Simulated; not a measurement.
# Vibrational modes of CdS

Greenockite (CdS, space group P6₃mc, No. 186), a = 4.198 Å and c = 6.830 Å. The arrows show how the atoms move in two of the vibrations at the zone centre; half a period later all arrows turn round. Modes computed with PBE by linear response (a plane-wave cutoff of 1388 eV and 9 × 9 × 4 k-points), at the computed lattice constants.

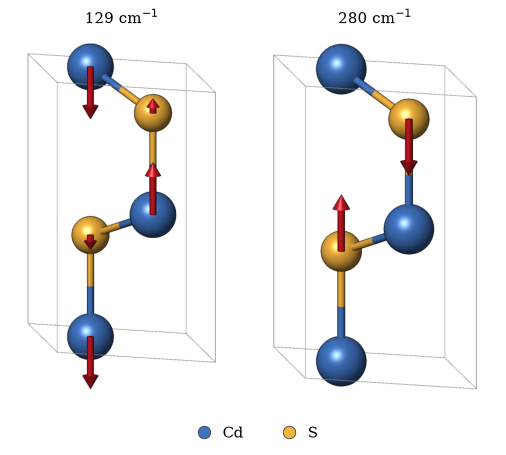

The mode at 129 cm⁻¹: Cd has 98 % of the kinetic energy. It absorbs no infrared light. The mode at 280 cm⁻¹: S has 98 % of the kinetic energy. It absorbs no infrared light.

Run time: 5.4 min on 8 threads of Intel Xeon at 2.70GHz, shared host (DFPT phonons, PBE, CdS, 4 atoms, k-mesh 9×9×4, cutoff 1387.8 eV).
